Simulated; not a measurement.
# GaH2 (doublet): correlated methods under varied settings at angle H2–Ga1–H3 = 156.3°

Aim: run GaH2 (doublet) at one geometry under a spread of methods and options, and see what each costs and gives.

Program: an electronic-structure code, Gaussian basis. Level of theory: the settings change from run to run. These are calculated values, not measurements.

16 further runs of the same task are left out: 11 that didn't finish, 5 set aside as unsound or not needed.

## Step 1: What is computed

The geometry derives from a PBE0/def2-TZVP stationary point (not a proven minimum). One angle is set to the value named; bond lengths are kept. No spin-orbit coupling is included. The filled d shell of Ga may be among the frozen orbitals whatever the setting's name suggests; the logs give the count.

3 atoms, charge 0, spin multiplicity 2.

Atoms are counted from 1 here; the program's logs count them from 0.

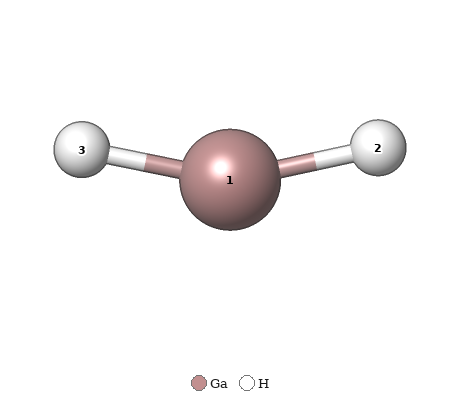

The geometry (gallium pink, hydrogen white); atoms are numbered from 1 in the order of the file.

## Step 2: HF/def2-SVP

The input, in.yaml:

```yaml
crystal:
  periodic: [false, false, false]
  atoms:
    - {symbol: Ga, position_ang: [0.000000, -0.009194, 0.000000]}
    - {symbol: H, position_ang: [0.000000, 0.318003, -1.559403]}
    - {symbol: H, position_ang: [0.000000, 0.318003, 1.559403]}
basis:
  gaussian: {orbitals: def2-SVP}
magnetization: {spin_polarized: true, initial_magnetization: 1}
hamiltonian: {xc: hf}
output: {orbitals: {seedname: orbitals}}
```

Command:

```sh
> dft run in.yaml --threads 1 --pin off --events-out ev --progress --plain --max-ram 2393MiB
```

The program printed:

```text
Functional definition: HF
  name "HF"
  cite "Fock, Z. Phys. 61, 126 (1930) doi:10.1007/BF01340294"
  parent pbe
  exchange = exact_x
  correlation = 0
427 factors; integrals over basis functions are off by at most 8.4e-4 eV
mean field evaluation 1: about -52356.5706 eV, gradient 6.3e0 eV
mean field evaluation 2: about -52356.5710 eV, gradient 6.3e0 eV
mean field evaluation 4: about -52357.1500 eV, gradient 1.6e0 eV
mean field evaluation 8: about -52357.2103 eV, gradient 1.7e-1 eV
mean field evaluation 16: about -52356.9735 eV, gradient 6.7e-1 eV
mean field evaluation 32: about -52356.5912 eV, gradient 1.9e-1 eV
mean field -52357.21183132 eV, -1924.0920458083 hartree, gradient 1.2e-5 eV, S^2 0.753081; 2 other end points of the search recorded, 0 dependent functions left out
reference -52357.21183132 eV, -1924.0920458083 hartree; 17, 16 occupied and 25, 26 virtual orbitals, 427 factors
Total energy: -52357.21183132 eV, -1924.0920458083 hartree
```

Wall time 0.39 s (1 thread of Arm Neoverse V2, shared host).

From the report: ⟨S²⟩ of the determinant 0.753 (pure doublet: 0.75).

## Step 3: CASCI(1,2)/def2-mTZVP

The input, in.yaml:

```yaml
crystal:
  periodic: [false, false, false]
  atoms:
    - {symbol: Ga, position_ang: [0.000000, -0.009194, 0.000000]}
    - {symbol: H, position_ang: [0.000000, 0.318003, -1.559403]}
    - {symbol: H, position_ang: [0.000000, 0.318003, 1.559403]}
basis:
  gaussian: {orbitals: def2-mTZVP}
magnetization: {spin_polarized: false, initial_magnetization: 1}
correlation: {active_space: {window: {electrons: 1, orbitals: 2}, fixed_orbitals: true}}
output: {forces: true}
```

Launched as before.

The program printed (excerpt; [...] marks lines left out):

```text
Functional definition: HF
  name "HF"
  cite "Fock, Z. Phys. 61, 126 (1930) doi:10.1007/BF01340294"
  parent pbe
[...]
403 factors; integrals over basis functions are off by at most 6.2e-4 eV
[...]
mean field -52363.84648416 eV, -1924.3358648028 hartree, gradient 2.8e-6 eV, S^2 0.750000; 6 other end points of the search recorded, 0 dependent functions left out
reference -52363.84648416 eV, -1924.3358648028 hartree; 17, 16 occupied and 25, 26 virtual orbitals, 403 factors
state -52363.84648416 eV, -1924.3358648028 hartree
[...]
Total energy: -52363.84648416 eV, -1924.3358648028 hartree
Atom 0 at     0.000000    -0.009194     0.000000 Å, force    -0.000000    -1.693306    -0.000000 eV/Å
Atom 1 at     0.000000     0.318003    -1.559403 Å, force     0.000000     0.846653     0.501598 eV/Å
Atom 2 at     0.000000     0.318003     1.559403 Å, force    -0.000000     0.846653    -0.501598 eV/Å
Dipole moment:    -0.000000     0.200840     0.000000 e Å
```

It took 0.54 s on 1 thread of Arm Neoverse V2, shared host.

From the report: 1 determinant; active occupations 1.00, 0.00. With so small a space the active step adds no correlation: the energy is the mean field's.

## Step 4: MRCISD+Q(3,2)/def2-mTZVP

Changes to in.yaml since step 3:

```diff
@@ -9,3 +9,2 @@
 magnetization: {spin_polarized: false, initial_magnetization: 1}
-correlation: {active_space: {window: {electrons: 1, orbitals: 2}, fixed_orbitals: true}}
-output: {forces: true}
+correlation: {method: fic_mrcisd_q, electrons: outside_noble_gas, active_space: {window: {electrons: 3, orbitals: 2}}}
```

The command is unchanged.

The program printed (excerpt; [...] marks lines left out):

```text
Functional definition: HF
  name "HF"
  cite "Fock, Z. Phys. 61, 126 (1930) doi:10.1007/BF01340294"
  parent pbe
[...]
403 factors; integrals over basis functions are off by at most 6.2e-4 eV
[...]
mean field -52363.84648416 eV, -1924.3358648028 hartree, gradient 2.8e-6 eV, S^2 0.750000; 6 other end points of the search recorded, 0 dependent functions left out
reference -52363.84648416 eV, -1924.3358648028 hartree; 17, 16 occupied and 25, 26 virtual orbitals, 403 factors
state -52363.84648416 eV, -1924.3358648028 hartree
contracted CI cycle   1: correlation 0.00000000 eV, 0.0000000000 hartree, residual 8.73e0 eV
contracted CI cycle   2: correlation -1.63423072 eV, -0.0600568711 hartree, residual 2.04e0 eV
contracted CI cycle   3: correlation -1.72675008 eV, -0.0634568949 hartree, residual 5.96e-1 eV
contracted CI cycle   4: correlation -1.73582811 eV, -0.0637905065 hartree, residual 2.08e-1 eV
contracted CI cycle   5: correlation -1.73682409 eV, -0.0638271079 hartree, residual 6.94e-2 eV
contracted CI cycle   6: correlation -1.73694220 eV, -0.0638314484 hartree, residual 2.74e-2 eV
contracted CI cycle   7: correlation -1.73696094 eV, -0.0638321371 hartree, residual 1.33e-2 eV
contracted CI cycle   8: correlation -1.73696465 eV, -0.0638322735 hartree, residual 4.85e-3 eV
contracted CI cycle   9: correlation -1.73696528 eV, -0.0638322967 hartree, residual 2.18e-3 eV
contracted CI cycle  10: correlation -1.73696538 eV, -0.0638323003 hartree, residual 7.26e-4 eV
state -52363.84648416 eV, -1924.3358648028 hartree; corrected -52365.68245777 eV, -1924.4033355886 hartree
WARN: 1 active orbitals are nearly empty or full. The corrections depend on them more than the energy does, and are more stable in an active space without them
Total energy: -52365.68245777 eV, -1924.4033355886 hartree
```

Run time: 1.1 s. Hardware: 1 thread of Arm Neoverse V2, shared host.

From the report: 1 determinant; active occupations 2.00, 1.00. The report marks this result as in doubt.

## Step 5: CASSCF(1,5)/6-31G*

The input, in.yaml:

```yaml
crystal:
  periodic: [false, false, false]
  atoms:
    - {symbol: Ga, position_ang: [0.000000, -0.009194, 0.000000]}
    - {symbol: H, position_ang: [0.000000, 0.318003, -1.559403]}
    - {symbol: H, position_ang: [0.000000, 0.318003, 1.559403]}
basis:
  gaussian: {orbitals: "6-31G*"}
magnetization: {spin_polarized: false, initial_magnetization: 1}
correlation: {active_space: {window: {electrons: 1, orbitals: 5}, states: [{multiplicity: 2, weights: [0.5, 1, 0.5]}], root: 1}}
scf: {lower_state_search: off}
output: {forces: true}
```

The command is unchanged.

The program printed (excerpt; [...] marks lines left out):

```text
Functional definition: HF
  name "HF"
  cite "Fock, Z. Phys. 61, 126 (1930) doi:10.1007/BF01340294"
  parent pbe
[...]
623 factors; integrals over basis functions are off by at most 1.5e-7 eV
[...]
mean field -52356.18007828 eV, -1924.0541295832 hartree, gradient 6.5e-6 eV, S^2 0.750000; 0 other end points of the search recorded, 0 dependent functions left out
reference -52356.18007828 eV, -1924.0541295832 hartree; 17, 16 occupied and 22, 23 virtual orbitals, 623 factors
state -52356.06321789 eV, -1924.0498350433 hartree
state -52355.49107164 eV, -1924.0288090563 hartree
state -52353.01648693 eV, -1923.9378697456 hartree
[...]
Total energy: -52355.49107164 eV, -1924.0288090563 hartree
Atom 0 at     0.000000    -0.009194     0.000000 Å, force    -0.000000     1.216834    -0.000000 eV/Å
Atom 1 at     0.000000     0.318003    -1.559403 Å, force     0.000000    -0.608417     0.742246 eV/Å
Atom 2 at     0.000000     0.318003     1.559403 Å, force     0.000000    -0.608417    -0.742246 eV/Å
Dipole moment:     0.000000    -0.151237     0.000000 e Å
Checks for a lower state left out: stability, starts, cluster_reference, orbital_swaps, neighbouring_geometries, increment
```

Wall time 0.81 s (1 thread of Arm Neoverse V2, shared host).

From the report: 5 determinants; active occupations (of the averaged states) 0.50, 0.25, 0.25, 0.00, 0.00.

## Step 6: BCCD on UHF/aug-cc-pVDZ

The input, in.yaml:

```yaml
crystal:
  periodic: [false, false, false]
  atoms:
    - {symbol: Ga, position_ang: [0.000000, -0.009194, 0.000000]}
    - {symbol: H, position_ang: [0.000000, 0.318003, -1.559403]}
    - {symbol: H, position_ang: [0.000000, 0.318003, 1.559403]}
basis:
  gaussian: {orbitals: aug-cc-pVDZ}
magnetization: {spin_polarized: true, initial_magnetization: 1}
correlation: {method: bccd, electrons: valence}
scf: {lower_state_search: full}
```

Launched as before.

The program printed (excerpt; [...] marks lines left out):

```text
Functional definition: HF
  name "HF"
  cite "Fock, Z. Phys. 61, 126 (1930) doi:10.1007/BF01340294"
  parent pbe
[...]
576 factors; integrals over basis functions are off by at most 5.4e-4 eV
[...]
mean field -52363.11305293 eV, -1924.3089117024 hartree, gradient 4.1e-6 eV, S^2 0.754216; 8 other end points of the search recorded, 0 dependent functions left out
determinant -52363.11305293 eV, -1924.3089117024 hartree, with singles and doubles -52365.89565155 eV, -1924.4111703156 hartree
determinant -52362.47531009 eV, -1924.2854750855 hartree, with singles and doubles -52365.33705565 eV, -1924.3906422949 hartree
9 core orbitals not correlated: weight in the atoms' cores, before any rotation towards them, 1.000 or more for the frozen orbitals, at most 0.000 for the correlated occupied ones
reference -52363.11305293 eV, -1924.3089117024 hartree; 8, 7 occupied and 37, 38 virtual orbitals, 576 factors
second order -2.21341617 eV of doubles, -0.00000000 eV of singles
cycle   1  -2.76322649 eV  change   -7.8e-2 eV  update   1.6e-2
[...]
cycle   9  -2.76879798 eV  change    7.8e-6 eV  update   1.9e-5
Total energy: -52365.88185092 eV, -1924.4106631516 hartree
```

Run time: 3.2 s. Hardware: 1 thread of Arm Neoverse V2, shared host.

From the report: ⟨S²⟩ of the determinant 0.754 (pure doublet: 0.75); correlation -2.7688 eV; largest double amplitude 0.04.

## Step 7: HF/def2-TZVP

The input, in.yaml:

```yaml
crystal:
  periodic: [false, false, false]
  atoms:
    - {symbol: Ga, position_ang: [0.000000, -0.009194, 0.000000]}
    - {symbol: H, position_ang: [0.000000, 0.318003, -1.559403]}
    - {symbol: H, position_ang: [0.000000, 0.318003, 1.559403]}
basis:
  gaussian: {orbitals: def2-TZVP}
magnetization: {spin_polarized: false, initial_magnetization: 1}
hamiltonian: {xc: hf}
scf: {lower_state_search: full}
output: {orbitals: {seedname: orbitals}}
```

The command is unchanged.

The program printed:

```text
Functional definition: HF
  name "HF"
  cite "Fock, Z. Phys. 61, 126 (1930) doi:10.1007/BF01340294"
  parent pbe
  exchange = exact_x
  correlation = 0
419 factors; integrals over basis functions are off by at most 1.3e-3 eV
mean field evaluation 1: about -52363.3738 eV, gradient 8.2e0 eV
mean field evaluation 2: about -52363.3745 eV, gradient 8.2e0 eV
mean field evaluation 4: about -52363.9498 eV, gradient 2.1e0 eV
mean field evaluation 8: about -52363.9728 eV, gradient 2.0e-3 eV
mean field evaluation 16: about -52363.7891 eV, gradient 9.3e-1 eV
mean field evaluation 32: about -52363.2338 eV, gradient 3.3e0 eV
mean field evaluation 64: about -52363.9698 eV, gradient 5.1e-1 eV
mean field evaluation 96: about -52363.9728 eV, gradient 1.9e-5 eV
mean field -52363.97283903 eV, -1924.3405082589 hartree, gradient 1.9e-5 eV, S^2 0.750000; 6 other end points of the search recorded, 0 dependent functions left out
reference -52363.97283903 eV, -1924.3405082589 hartree; 17, 16 occupied and 43, 44 virtual orbitals, 419 factors
Total energy: -52363.97283903 eV, -1924.3405082589 hartree
```

Run time: 0.84 s. Hardware: 1 thread of Arm Neoverse V2, shared host.

## Step 8: BCCD(T) on UHF/cc-pVTZ-DK

The input, in.yaml:

```yaml
crystal:
  periodic: [false, false, false]
  atoms:
    - {symbol: Ga, position_ang: [0.000000, -0.009194, 0.000000]}
    - {symbol: H, position_ang: [0.000000, 0.318003, -1.559403]}
    - {symbol: H, position_ang: [0.000000, 0.318003, 1.559403]}
basis:
  gaussian: {orbitals: cc-pVTZ-DK}
magnetization: {spin_polarized: true, initial_magnetization: 1}
correlation: {method: bccd_t, electrons: outside_noble_gas}
scf: {lower_state_search: off}
output: {forces: true}
```

The command is unchanged.

The program printed (excerpt; [...] marks lines left out):

```text
Functional definition: HF
  name "HF"
  cite "Fock, Z. Phys. 61, 126 (1930) doi:10.1007/BF01340294"
  parent pbe
[...]
434 factors; integrals over basis functions are off by at most 9.3e-4 eV
[...]
mean field -52879.86759410 eV, -1943.2992908215 hartree, gradient 7.6e-6 eV, S^2 0.754458; 0 other end points of the search recorded, 0 dependent functions left out
14 core orbitals not correlated: weight in the atoms' cores, before any rotation towards them, 0.998 or more for the frozen orbitals, at most 0.002 for the correlated occupied ones
reference -52879.86759410 eV, -1943.2992908215 hartree; 3, 2 occupied and 54, 55 virtual orbitals, 434 factors
second order -1.86714998 eV of doubles, -0.00000000 eV of singles
cycle   1  -2.21468378 eV  change   -3.5e-1 eV  update   5.1e-2
[...]
cycle  13  -2.37485695 eV  change    4.0e-7 eV  update   2.0e-7
perturbative correction -0.04794509 eV, -0.0017619495 hartree
[...]
Total energy: -52882.29039613 eV, -1943.3883271541 hartree
Relativity: scalar
Atom 0 at     0.000000    -0.009194     0.000000 Å, force    -0.000000    -1.494412    -0.000000 eV/Å
Atom 1 at     0.000000     0.318003    -1.559403 Å, force    -0.000000     0.747206     0.382491 eV/Å
Atom 2 at     0.000000     0.318003     1.559403 Å, force     0.000000     0.747206    -0.382491 eV/Å
Dipole moment:    -0.000000     0.183329    -0.000000 e Å
Checks for a lower state left out: starts, cluster_reference, orbital_swaps, neighbouring_geometries, increment
```

Run time: 4.7 s. Hardware: 1 thread of Arm Neoverse V2, shared host; peak memory 0.32 GiB.

From the report: ⟨S²⟩ of the determinant 0.754 (pure doublet: 0.75); correlation -2.4228 eV; largest double amplitude 0.06.

## Step 9: CCSD(T) on ROHF/cc-pVTZ-DK

The input, in.yaml:

```yaml
crystal:
  periodic: [false, false, false]
  atoms:
    - {symbol: Ga, position_ang: [0.000000, -0.009194, 0.000000]}
    - {symbol: H, position_ang: [0.000000, 0.318003, -1.559403]}
    - {symbol: H, position_ang: [0.000000, 0.318003, 1.559403]}
basis:
  gaussian: {orbitals: cc-pVTZ-DK}
magnetization: {spin_polarized: false, initial_magnetization: 1}
correlation: {method: ccsd_t, electrons: outside_noble_gas}
output: {forces: true}
```

The command is unchanged.

The program printed (excerpt; [...] marks lines left out):

```text
Functional definition: HF
  name "HF"
  cite "Fock, Z. Phys. 61, 126 (1930) doi:10.1007/BF01340294"
  parent pbe
[...]
434 factors; integrals over basis functions are off by at most 9.3e-4 eV
[...]
mean field -52879.82724122 eV, -1943.2978078806 hartree, gradient 2.6e-6 eV, S^2 0.750000; 7 other end points of the search recorded, 0 dependent functions left out
[...]
determinant -52879.82724122 eV, -1943.2978078806 hartree, with singles and doubles -52882.31650463 eV, -1943.3892866237 hartree
determinant -52879.10787698 eV, -1943.2713717323 hartree, with singles and doubles -52881.74838745 eV, -1943.3684087023 hartree
determinant -52877.08492851 eV, -1943.1970297474 hartree, with singles and doubles -52879.86003735 eV, -1943.2990131160 hartree
14 core orbitals not correlated: weight in the atoms' cores, before any rotation towards them, 0.998 or more for the frozen orbitals, at most 0.002 for the correlated occupied ones
reference -52879.82724122 eV, -1943.2978078806 hartree; 3, 2 occupied and 54, 55 virtual orbitals, 434 factors
second order -1.87912341 eV of doubles, -0.02091791 eV of singles
cycle   1  -2.40130939 eV  change   -1.7e-1 eV  update   1.8e-2
[...]
cycle  12  -2.41023097 eV  change   -4.7e-8 eV  update   2.2e-7
perturbative correction -0.04689583 eV, -0.0017233900 hartree
[...]
Total energy: -52882.28436803 eV, -1943.3881056252 hartree
Relativity: scalar
Atom 0 at     0.000000    -0.009194     0.000000 Å, force    -0.000000    -1.490368     0.000000 eV/Å
Atom 1 at     0.000000     0.318003    -1.559403 Å, force     0.000000     0.745184     0.382322 eV/Å
Atom 2 at     0.000000     0.318003     1.559403 Å, force    -0.000000     0.745184    -0.382322 eV/Å
Dipole moment:     0.000000     0.184745     0.000000 e Å
```

Run time: 6 s. Hardware: 1 thread of Arm Neoverse V2, shared host.

From the report: correlation -2.4571 eV; T1 0.019; largest double amplitude 0.06.

## Step 10: CCSDT(Q) on UHF/STO-3G

The input, in.yaml:

```yaml
crystal:
  periodic: [false, false, false]
  atoms:
    - {symbol: Ga, position_ang: [0.000000, -0.009194, 0.000000]}
    - {symbol: H, position_ang: [0.000000, 0.318003, -1.559403]}
    - {symbol: H, position_ang: [0.000000, 0.318003, 1.559403]}
basis:
  gaussian: {orbitals: STO-3G}
magnetization: {spin_polarized: true, initial_magnetization: 1}
correlation: {method: ccsdt_q, electrons: valence, diis_vectors: 2}
output: {forces: true}
```

Same command.

The program printed (excerpt; [...] marks lines left out):

```text
Functional definition: HF
  name "HF"
  cite "Fock, Z. Phys. 61, 126 (1930) doi:10.1007/BF01340294"
  parent pbe
[...]
227 factors; integrals over basis functions are off by at most 4.2e-8 eV
[...]
mean field -51757.99300261 eV, -1902.0711600182 hartree, gradient 1.4e-6 eV, S^2 1.791568; 45 other end points of the search recorded, 0 dependent functions left out
determinant -51757.99300261 eV, -1902.0711600182 hartree, with singles and doubles -51759.09431677 eV, -1902.1116325672 hartree
determinant -51757.97229023 eV, -1902.0703988522 hartree, with singles and doubles -51759.08772785 eV, -1902.1113904289 hartree
determinant -51757.97213150 eV, -1902.0703930191 hartree, with singles and doubles -51759.08801896 eV, -1902.1114011270 hartree
determinant -51757.95991503 eV, -1902.0699440721 hartree, with singles and doubles -51759.06159966 eV, -1902.1104302355 hartree
[...]
second order -0.63122525 eV of doubles, -0.00000000 eV of singles
cycle   1  -0.88228052 eV  change   -2.5e-1 eV  update   5.2e-2
[...]
the amplitudes didn't converge, or were refused; trying again from the screening CCSD amplitudes
[...]
cycle 119  -1.24117340 eV  change   -4.1e-8 eV  update   1.1e-8
perturbative correction -0.00979129 eV, -0.0003598232 hartree
WARN: the results are in doubt because among natural orbitals full CI differs from the method by +0.229 eV
[...]
WARN: the results are in doubt because a second pair is broken (0.85)
Total energy: -51759.24396730 eV, -1902.1171321227 hartree
Atom 0 at     0.000000    -0.009194     0.000000 Å, force    -0.000000    -1.273086    -0.000000 eV/Å
Atom 1 at     0.000000     0.318003    -1.559403 Å, force    -0.000000     0.636543     1.129911 eV/Å
Atom 2 at     0.000000     0.318003     1.559403 Å, force     0.000000     0.636543    -1.129911 eV/Å
Dipole moment:    -0.000000     0.096209     0.000000 e Å
In doubt: a second pair is broken (0.85)
In doubt: among natural orbitals full CI differs from the method by +0.229 eV
```

Run time: 30 s. Hardware: 1 thread of Arm Neoverse V2, shared host.

From the report: ⟨S²⟩ of the determinant 1.792 (pure doublet: 0.75); correlation -1.2510 eV; T1 0.008; largest double amplitude 0.92. The determinant is far from a pure spin state, so its energy mixes those of several spin states (harmless only where they are near-degenerate, as at dissociation). The program marks this result as in doubt; its last lines say why.

## Step 11: The runs in one table

 † marks a result that the program doubts.

```
                                            level         correlated  functions  energy (eV)    time
                                      HF/def2-SVP                            42  -52357.2118  0.39 s
                            CASCI(1,2)/def2-mTZVP                            42  -52363.8465  0.54 s
                       MRCISD+Q(3,2)/def2-mTZVP †  outside noble gas         42  -52365.6825   1.1 s
CASSCF(1,5)/6-31G* (excited root 1 of an average)                            39  -52355.4911  0.81 s
                          BCCD on UHF/aug-cc-pVDZ            valence         54  -52365.8819   3.2 s
                                     HF/def2-TZVP                            60  -52363.9728  0.84 s
                        BCCD(T) on UHF/cc-pVTZ-DK  outside noble gas         71  -52882.2904   4.7 s
                       CCSD(T) on ROHF/cc-pVTZ-DK  outside noble gas         71  -52882.2844     6 s
                         CCSDT(Q) on UHF/STO-3G †            valence         20  -51759.2440    30 s
```

## Step 12: Summary of results

| quantity | value |
| --- | --- |
| runs | 9 |
| quickest | HF/def2-SVP, 0.39 s |
| slowest | CCSDT(Q) on UHF/STO-3G †, 30 s |

What this shows: Total energies in different bases, with other cores or another treatment of relativity can't be set against each other. CCSDT(Q) on UHF/STO-3G † took 76 times as long as HF/def2-SVP; the jobs differ in more than the method.
